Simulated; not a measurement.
## Run report: C$_{2}$H$_{6}$F$_{2}$Si, molecular dynamics

C$_{2}$H$_{6}$F$_{2}$Si, SMILES C[Si](C)(F)F, computed with RKS BLYP/6-31G*.

The geometry comes from this level: PBE0-D4/def2-TZVP. Figures and captions count atoms from 1; the log counts them from 0 in places.

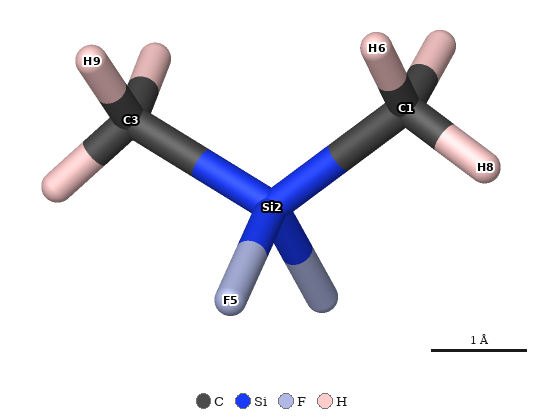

Fig. 1: The input geometry (stick view, seen at a tilt; atoms are numbered from 1 in the order of the input).

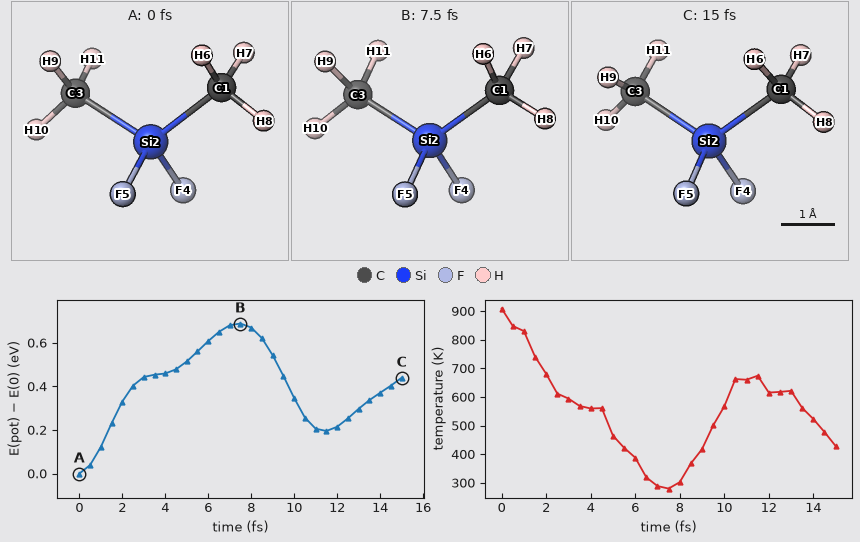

Fig. 2: Frames of the molecular dynamics (ball-and-stick, seen at a tilt) above the curves, on which the letters mark them. The trajectory kept here has 31 frames over 15 fs. The temperature starts at 909 K, ranges from 280 to 909 K and averages 517 K over the second half. The potential energy ends 0.440 eV above its first value. After an unweighted best fit of the last frame on the first, the root-mean-square displacement is 0.18 Å, and H10 has moved furthest (0.36 Å).

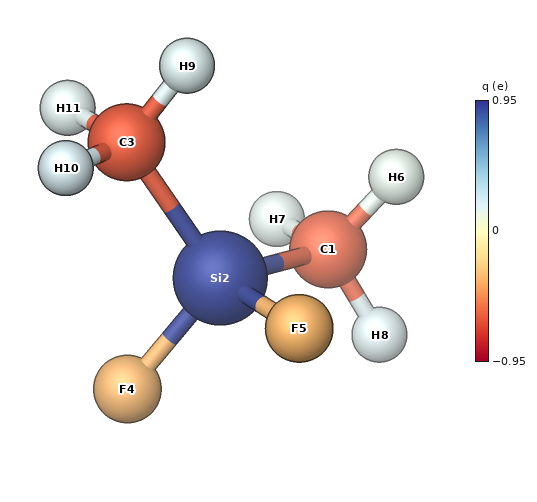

Fig. 3: Mulliken charges, as the colour of each atom (ball-and-stick view, seen at a tilt; atoms are numbered from 1 in the order of the input). By element: C −0.63 to −0.61, Si +0.91, F −0.34 to −0.33 and H +0.15 to +0.19 e.

These pictures come from the run below.

### Input
```yaml
crystal:
  periodic: [false, false, false]
  atoms:
    - {symbol: C, position_ang: [-1.554087, 0.232157, 0.248275]}
    - {symbol: Si, position_ang: [0.094332, 0.272954, -0.578624]}
    - {symbol: C, position_ang: [1.475924, -0.525728, 0.346587]}
    - {symbol: F, position_ang: [-0.033453, -0.423448, -2.008845]}
    - {symbol: F, position_ang: [0.483984, 1.793242, -0.867981]}
    - {symbol: H, position_ang: [-1.518237, 0.743491, 1.213208]}
    - {symbol: H, position_ang: [-1.877951, -0.797131, 0.420096]}
    - {symbol: H, position_ang: [-2.305862, 0.726571, -0.371158]}
    - {symbol: H, position_ang: [1.626032, -0.042919, 1.315198]}
    - {symbol: H, position_ang: [2.408089, -0.452575, -0.218238]}
    - {symbol: H, position_ang: [1.266430, -1.583614, 0.522181]}
basis:
  gaussian: {orbitals: "6-31G*"}
hamiltonian: {xc: {name: BLYP}}
md: {timestep: 0.5 fs, n_steps: 30, ensemble: nvt_langevin, temperature: 1000, initial_velocities: maxwell_boltzmann, friction: 0.01, seed: 658}
```

Launch command:
```bash
dft run in.yaml --threads 4 --pin off --events-out ev --progress --plain --max-ram 10444MiB
```

### What the program printed
```
Functional definition: BLYP
  name "BLYP"
  cite "Becke, Phys. Rev. A 38, 3098 (1988) doi:10.1103/PhysRevA.38.3098"
  cite "Lee, Yang & Parr, Phys. Rev. B 37, 785 (1988) doi:10.1103/PhysRevB.37.785"
  parameter beta = 0.0042
  parameter a = 0.04918
  parameter b = 0.132
  parameter c = 0.2533
  parameter d = 0.349
  exchange = b88_x(beta = beta)
  correlation = lyp_c(a = a, b = b, c = c, d = d)
1060 factors; their error is unknown
mean field evaluation 1: about -15471.4921 eV, gradient 8.0e1 eV
mean field evaluation 2: about -15457.8427 eV, gradient 1.1e2 eV
mean field evaluation 4: about -15484.7416 eV, gradient 6.5e0 eV
mean field evaluation 8: about -15484.7454 eV, gradient 4.9e-2 eV
mean field -15484.74540161 eV, -569.0538975718 hartree, gradient 6.0e-5 eV, S^2 0.000000; 0 other end points of the search recorded, 0 dependent functions left out
the calculation of the forces begins
reference -15484.74569951 eV, -569.0539085194 hartree; 25, 25 occupied and 66, 66 virtual orbitals, 1060 factors
md step     0: t =     0.00 fs  T =   909.1 K  F+E_penalty+E_count = -15484.74540161 eV  E_kin = 1.292600 eV  (25 SCF iters)
these checks for a lower state are left out or cut short: starts, cluster_reference, orbital_swaps, neighbouring_geometries, increment
1060 factors; their error is unknown
mean field evaluation 16: about -15484.7723 eV, gradient 1.5e0 eV
mean field -15484.70645557 eV, -569.0524663312 hartree, gradient 9.3e-6 eV, S^2 0.000000; 0 other end points of the search recorded, 0 dependent functions left out
the calculation of the forces begins
reference -15484.70675323 eV, -569.0524772700 hartree; 25, 25 occupied and 66, 66 virtual orbitals, 1060 factors
md step     1: t =     0.50 fs  T =   848.2 K  F+E_penalty+E_count = -15484.70645557 eV  E_kin = 1.206021 eV  (28 SCF iters)
[... from here on the SCF iterations and repeated set-up lines of each step are left out, up to the last step ...]
md step     2: t =     1.00 fs  T =   830.2 K  F+E_penalty+E_count = -15484.62339439 eV  E_kin = 1.180476 eV  (29 SCF iters)
md step     3: t =     1.50 fs  T =   741.0 K  F+E_penalty+E_count = -15484.51501026 eV  E_kin = 1.053620 eV  (28 SCF iters)
md step     4: t =     2.00 fs  T =   680.9 K  F+E_penalty+E_count = -15484.41485991 eV  E_kin = 0.968163 eV  (28 SCF iters)
md step     5: t =     2.50 fs  T =   611.8 K  F+E_penalty+E_count = -15484.34183314 eV  E_kin = 0.869938 eV  (29 SCF iters)
md step     6: t =     3.00 fs  T =   594.5 K  F+E_penalty+E_count = -15484.30232608 eV  E_kin = 0.845280 eV  (29 SCF iters)
md step     7: t =     3.50 fs  T =   568.7 K  F+E_penalty+E_count = -15484.29169849 eV  E_kin = 0.808635 eV  (28 SCF iters)
md step     8: t =     4.00 fs  T =   559.7 K  F+E_penalty+E_count = -15484.28619984 eV  E_kin = 0.795826 eV  (29 SCF iters)
md step     9: t =     4.50 fs  T =   560.9 K  F+E_penalty+E_count = -15484.26701377 eV  E_kin = 0.797563 eV  (29 SCF iters)
md step    10: t =     5.00 fs  T =   464.9 K  F+E_penalty+E_count = -15484.23105137 eV  E_kin = 0.661003 eV  (29 SCF iters)
md step    11: t =     5.50 fs  T =   422.5 K  F+E_penalty+E_count = -15484.18512072 eV  E_kin = 0.600778 eV  (28 SCF iters)
md step    12: t =     6.00 fs  T =   388.1 K  F+E_penalty+E_count = -15484.13754803 eV  E_kin = 0.551793 eV  (29 SCF iters)
md step    13: t =     6.50 fs  T =   319.0 K  F+E_penalty+E_count = -15484.09502885 eV  E_kin = 0.453634 eV  (29 SCF iters)
md step    14: t =     7.00 fs  T =   288.7 K  F+E_penalty+E_count = -15484.06488477 eV  E_kin = 0.410471 eV  (28 SCF iters)
md step    15: t =     7.50 fs  T =   279.8 K  F+E_penalty+E_count = -15484.05686247 eV  E_kin = 0.397898 eV  (28 SCF iters)
md step    16: t =     8.00 fs  T =   302.2 K  F+E_penalty+E_count = -15484.07531625 eV  E_kin = 0.429754 eV  (29 SCF iters)
md step    17: t =     8.50 fs  T =   367.5 K  F+E_penalty+E_count = -15484.12413265 eV  E_kin = 0.522512 eV  (29 SCF iters)
md step    18: t =     9.00 fs  T =   417.4 K  F+E_penalty+E_count = -15484.20268143 eV  E_kin = 0.593549 eV  (28 SCF iters)
md step    19: t =     9.50 fs  T =   500.3 K  F+E_penalty+E_count = -15484.29757858 eV  E_kin = 0.711325 eV  (27 SCF iters)
md step    20: t =    10.00 fs  T =   566.9 K  F+E_penalty+E_count = -15484.39880363 eV  E_kin = 0.806019 eV  (27 SCF iters)
md step    21: t =    10.50 fs  T =   662.6 K  F+E_penalty+E_count = -15484.48857927 eV  E_kin = 0.942076 eV  (29 SCF iters)
md step    22: t =    11.00 fs  T =   660.2 K  F+E_penalty+E_count = -15484.53949186 eV  E_kin = 0.938698 eV  (28 SCF iters)
md step    23: t =    11.50 fs  T =   674.1 K  F+E_penalty+E_count = -15484.55005836 eV  E_kin = 0.958496 eV  (30 SCF iters)
md step    24: t =    12.00 fs  T =   615.4 K  F+E_penalty+E_count = -15484.53074594 eV  E_kin = 0.874970 eV  (28 SCF iters)
md step    25: t =    12.50 fs  T =   617.7 K  F+E_penalty+E_count = -15484.49237709 eV  E_kin = 0.878219 eV  (29 SCF iters)
md step    26: t =    13.00 fs  T =   621.4 K  F+E_penalty+E_count = -15484.44839515 eV  E_kin = 0.883510 eV  (29 SCF iters)
md step    27: t =    13.50 fs  T =   561.8 K  F+E_penalty+E_count = -15484.40854851 eV  E_kin = 0.798739 eV  (27 SCF iters)
md step    28: t =    14.00 fs  T =   523.1 K  F+E_penalty+E_count = -15484.37487082 eV  E_kin = 0.743746 eV  (28 SCF iters)
md step    29: t =    14.50 fs  T =   477.6 K  F+E_penalty+E_count = -15484.34202946 eV  E_kin = 0.679068 eV  (29 SCF iters)
these checks for a lower state are left out or cut short: starts, cluster_reference, orbital_swaps, neighbouring_geometries, increment
1060 factors; their error is unknown
mean field -15484.30572132 eV, -569.0377396190 hartree, gradient 9.7e-6 eV, S^2 0.000000; 0 other end points of the search recorded, 0 dependent functions left out
the calculation of the forces begins
reference -15484.30602225 eV, -569.0377506783 hartree; 25, 25 occupied and 66, 66 virtual orbitals, 1060 factors
1060 factors; their error is unknown
mean field evaluation 256: about -15484.3057 eV, gradient 5.7e-2 eV
mean field -15484.30572132 eV, -569.0377396190 hartree, gradient 1.0e-5 eV, S^2 0.000000; 1 other end points of the search recorded, 0 dependent functions left out
the calculation of the forces begins
reference -15484.30602225 eV, -569.0377506783 hartree; 25, 25 occupied and 66, 66 virtual orbitals, 1060 factors
md step    30: t =    15.00 fs  T =   428.8 K  F+E_penalty+E_count = -15484.30572132 eV  E_kin = 0.609698 eV  (27 SCF iters)
Total energy: -15484.30602225 eV, -569.0377506783 hartree
Atom 0 at    -1.492408     0.224261     0.329912 Å, force     0.689530     0.896857     1.124188 eV/Å
Atom 1 at     0.131694     0.256016    -0.555358 Å, force    -0.893291     0.020183    -1.706934 eV/Å
Atom 2 at     1.555102    -0.578286     0.271186 Å, force    -1.020832    -1.369925    -0.592251 eV/Å
Atom 3 at    -0.090732    -0.428057    -2.026673 Å, force     0.098556     0.028421     0.032367 eV/Å
Atom 4 at     0.366376     1.838513    -0.836797 Å, force     0.564045     0.194265    -0.009928 eV/Å
Atom 5 at    -1.283376     0.797201     1.306450 Å, force    -0.671420    -0.886747    -0.836035 eV/Å
Atom 6 at    -1.732374    -0.822498     0.495240 Å, force    -0.493226    -0.330844     0.501926 eV/Å
Atom 7 at    -2.301867     0.735470    -0.217899 Å, force     0.133673    -0.085351     0.041415 eV/Å
Atom 8 at     1.793338     0.185760     1.005892 Å, force     0.891788    -0.551979     0.930200 eV/Å
Atom 9 at     2.342354    -0.899141    -0.408387 Å, force     0.698945     0.849121    -0.298288 eV/Å
Atom 10 at     1.217076    -1.620455     0.576358 Å, force     0.002233     1.235999     0.813341 eV/Å
Dipole moment:     0.050678    -0.235004     0.436379 e Å
```

### Trajectory as extended XYZ (Å, eV, eV/Å), 9 of the 31 frames kept, from step=0 to step=30
```
11
Properties=species:S:1:pos:R:3:forces:R:3 step=0 time_fs=0.0 energy=-15484.74540 temperature=909.1
C    -1.5541    0.2322    0.2483   -0.1005  -0.0282   0.1004
Si    0.0943    0.2730   -0.5786   -0.0855  -0.2690   0.5613
C     1.4759   -0.5257    0.3466    0.0692  -0.0707   0.1059
F    -0.0335   -0.4234   -2.0088   -0.1062  -0.5650  -1.0829
F     0.4840    1.7932   -0.8680    0.2998   1.1740  -0.1879
H    -1.5182    0.7435    1.2132   -0.0445   0.1512   0.3177
H    -1.8780   -0.7971    0.4201   -0.1522  -0.3102   0.0802
H    -2.3059    0.7266   -0.3712   -0.2631   0.1438  -0.1600
H     1.6260   -0.0429    1.3152    0.0909   0.1174   0.3221
H     2.4081   -0.4526   -0.2182    0.3089   0.0007  -0.1414
H     1.2664   -1.5836    0.5222   -0.0168  -0.3440   0.0846
11
Properties=species:S:1:pos:R:3:forces:R:3 step=4 time_fs=2.0 energy=-15484.41486 temperature=680.9
C    -1.5312    0.2374    0.2474    0.2755   2.0208   2.2320
Si    0.1013    0.2536   -0.5798   -0.2059   1.4219   0.6603
C     1.4752   -0.5254    0.3103   -1.3900  -1.3674   1.6532
F    -0.0375   -0.4170   -2.0031   -0.1517  -0.8684  -1.6240
F     0.4614    1.8054   -0.8643    0.2271   0.4540  -0.1056
H    -1.5201    0.7317    1.3022    0.2442  -0.4139  -1.4510
H    -1.8413   -0.7335    0.4624   -0.7863  -2.2817   0.2388
H    -2.3180    0.7360   -0.2963   -0.4689   0.3496  -0.5580
H     1.6739   -0.0974    1.2777   -0.0716   0.7469   0.8397
H     2.3806   -0.4435   -0.1992    1.8773  -0.3201  -1.3145
H     1.1941   -1.5772    0.5832    0.4503   0.2581  -0.5708
11
Properties=species:S:1:pos:R:3:forces:R:3 step=8 time_fs=4.0 energy=-15484.28620 temperature=559.7
C    -1.5075    0.2451    0.2547   -1.3293   0.6447   2.8011
Si    0.1079    0.2376   -0.5766   -0.4114   2.7046   0.4046
C     1.4717   -0.5277    0.2791    0.1862  -1.5714   2.5833
F    -0.0432   -0.4117   -1.9992   -0.1802  -1.0353  -1.9047
F     0.4416    1.8159   -0.8615    0.1843  -0.1136  -0.0259
H    -1.5108    0.6958    1.3350    0.4640  -0.2057  -1.5716
H    -1.8415   -0.7548    0.5152   -0.3120  -0.7933  -0.3281
H    -2.3448    0.7660   -0.2443    0.2746  -0.1219  -0.2683
H     1.7306   -0.1354    1.2717   -0.3052   0.8110   0.1611
H     2.4107   -0.4689   -0.2317    0.7762  -0.6164  -0.8484
H     1.1429   -1.5561    0.6317    0.6530   0.2974  -1.0031
11
Properties=species:S:1:pos:R:3:forces:R:3 step=11 time_fs=5.5 energy=-15484.18512 temperature=422.5
C    -1.4926    0.2508    0.2627   -2.5455  -1.1534   2.2363
Si    0.1143    0.2290   -0.5734   -0.6451   3.3050   0.0516
C     1.4702   -0.5330    0.2627    2.0718  -1.3872   2.5808
F    -0.0466   -0.4090   -1.9991   -0.1769  -1.0507  -1.9158
F     0.4288    1.8239   -0.8585    0.1750  -0.4408   0.0312
H    -1.4992    0.6548    1.3100    0.5631   0.3478  -0.5249
H    -1.8571   -0.8007    0.5502    0.2463   0.7699  -0.8778
H    -2.3603    0.7863   -0.2180    0.7956  -0.4691  -0.0916
H     1.7719   -0.1480    1.2657   -0.4439   0.7512  -0.3321
H     2.4505   -0.5033   -0.2744   -0.6547  -0.6791  -0.1091
H     1.1232   -1.5357    0.6477    0.6144   0.0063  -1.0486
11
Properties=species:S:1:pos:R:3:forces:R:3 step=15 time_fs=7.5 energy=-15484.05686 temperature=279.8
C    -1.4838    0.2533    0.2751   -2.7866  -2.6123   0.2074
Si    0.1197    0.2240   -0.5669   -0.8914   3.5039  -0.5581
C     1.4734   -0.5426    0.2520    3.5417  -0.6270   2.0840
F    -0.0528   -0.4085   -2.0022   -0.1384  -0.9116  -1.6290
F     0.4137    1.8339   -0.8520    0.1921  -0.7219   0.0947
H    -1.4669    0.6182    1.2602    0.5463   1.2831   1.7615
H    -1.8587   -0.8283    0.5711    0.4476   1.3534  -1.0725
H    -2.3594    0.7883   -0.2017    0.8993  -0.5225  -0.0502
H     1.8056   -0.1183    1.2449   -0.4696   0.5075  -0.7053
H     2.4770   -0.5680   -0.3310   -1.5991  -0.4598   0.5174
H     1.1365   -1.5080    0.6476    0.2579  -0.7929  -0.6499
11
Properties=species:S:1:pos:R:3:forces:R:3 step=19 time_fs=9.5 energy=-15484.29758 temperature=500.3
C    -1.4838    0.2485    0.2842   -1.6083  -2.5230   0.2678
Si    0.1248    0.2259   -0.5593   -0.9965   3.0779  -1.0826
C     1.4881   -0.5533    0.2518    3.1445   0.6028   1.4913
F    -0.0623   -0.4115   -2.0059   -0.0620  -0.6895  -1.1948
F     0.4006    1.8398   -0.8461    0.2579  -0.7685   0.1264
H    -1.4142    0.6331    1.2585    0.4099   1.2316   1.7948
H    -1.8326   -0.8143    0.5651    0.1946   0.9176  -0.8122
H    -2.3261    0.7762   -0.1896    0.2090  -0.1039  -0.3304
H     1.8076   -0.0414    1.2121   -0.2838   0.0263  -0.8077
H     2.4402   -0.6498   -0.3622   -1.0094  -0.0778   0.4200
H     1.1736   -1.4940    0.6274   -0.2559  -1.6935   0.1275
11
Properties=species:S:1:pos:R:3:forces:R:3 step=22 time_fs=11.0 energy=-15484.53949 temperature=660.2
C    -1.4881    0.2404    0.2925   -0.0663  -1.1404   1.8128
Si    0.1288    0.2320   -0.5564   -1.0198   2.3608  -1.3526
C     1.5064   -0.5606    0.2536    1.4477   0.6297   1.4056
F    -0.0695   -0.4178   -2.0115   -0.0013  -0.4617  -0.7860
F     0.3909    1.8417   -0.8419    0.3264  -0.6352   0.1107
H    -1.3701    0.6836    1.2973    0.0526   0.2957   0.0101
H    -1.8098   -0.7915    0.5458   -0.1642   0.0495  -0.3300
H    -2.2965    0.7626   -0.1881   -0.4673   0.3426  -0.6044
H     1.8028    0.0253    1.1637   -0.0158  -0.2933  -0.4364
H     2.3918   -0.7165   -0.3616    0.2740   0.1336  -0.3019
H     1.1989   -1.5192    0.6019   -0.3659  -1.2812   0.4720
11
Properties=species:S:1:pos:R:3:forces:R:3 step=26 time_fs=13.0 energy=-15484.44839 temperature=621.4
C    -1.4905    0.2291    0.3066    1.0414   1.0368   2.2969
Si    0.1316    0.2433   -0.5542   -0.8885   1.1998  -1.6336
C     1.5342   -0.5704    0.2603   -0.6733  -0.2543   0.8203
F    -0.0804   -0.4260   -2.0189    0.0561  -0.1788  -0.2992
F     0.3793    1.8410   -0.8398    0.4320  -0.3015   0.0691
H    -1.3220    0.7502    1.3333   -0.4131  -0.6530  -1.2513
H    -1.7710   -0.7763    0.5156   -0.6143  -1.2345   0.3342
H    -2.2891    0.7421   -0.1973   -0.5137   0.4159  -0.5144
H     1.7969    0.1122    1.0785    0.4977  -0.4636   0.3964
H     2.3481   -0.8190   -0.3716    1.3262   0.3655  -0.9394
H     1.2162   -1.5734    0.5776   -0.2505   0.0677   0.7209
11
Properties=species:S:1:pos:R:3:forces:R:3 step=30 time_fs=15.0 energy=-15484.30572 temperature=428.8
C    -1.4924    0.2243    0.3299    0.6895   0.8969   1.1242
Si    0.1317    0.2560   -0.5554   -0.8933   0.0202  -1.7069
C     1.5551   -0.5783    0.2712   -1.0208  -1.3699  -0.5923
F    -0.0907   -0.4281   -2.0267    0.0986   0.0284   0.0324
F     0.3664    1.8385   -0.8368    0.5640   0.1943  -0.0099
H    -1.2834    0.7972    1.3064   -0.6714  -0.8867  -0.8360
H    -1.7324   -0.8225    0.4952   -0.4932  -0.3308   0.5019
H    -2.3019    0.7355   -0.2179    0.1337  -0.0854   0.0414
H     1.7933    0.1858    1.0059    0.8918  -0.5520   0.9302
H     2.3424   -0.8991   -0.4084    0.6989   0.8491  -0.2983
H     1.2171   -1.6205    0.5764    0.0022   1.2360   0.8133
```

### Results in brief

| quantity | value |
| --- | --- |
| outcome | finished |
| mean temperature over the second half | 517 K |
| trajectory | 30 steps, 15 fs |
| ensemble | nvt_langevin |
| temperature in the input | 1000 K |
| time step | 0.5 fs |
| potential energy (last step) | −15484.3060 eV |
| SCF solution under orbital rotations (last step) | stable |
| largest force (length of the vector) (last step) | 1.927 eV/Å |
| dipole moment (last step) | 2.39 D |
| hardware | 4 threads of Arm Neoverse V2, 23 GiB of memory available, shared host |
| wall time | 26 s (CPU time 95 s) |
| peak memory | 0.44 GiB |

### Remarks

So short a trajectory is not equilibrated. The logged temperature at the start can lie below the typed one, since it is counted over all degrees of freedom. The temperature stays far from the 1000 K of the thermostat over the second half: the run isn't equilibrated.
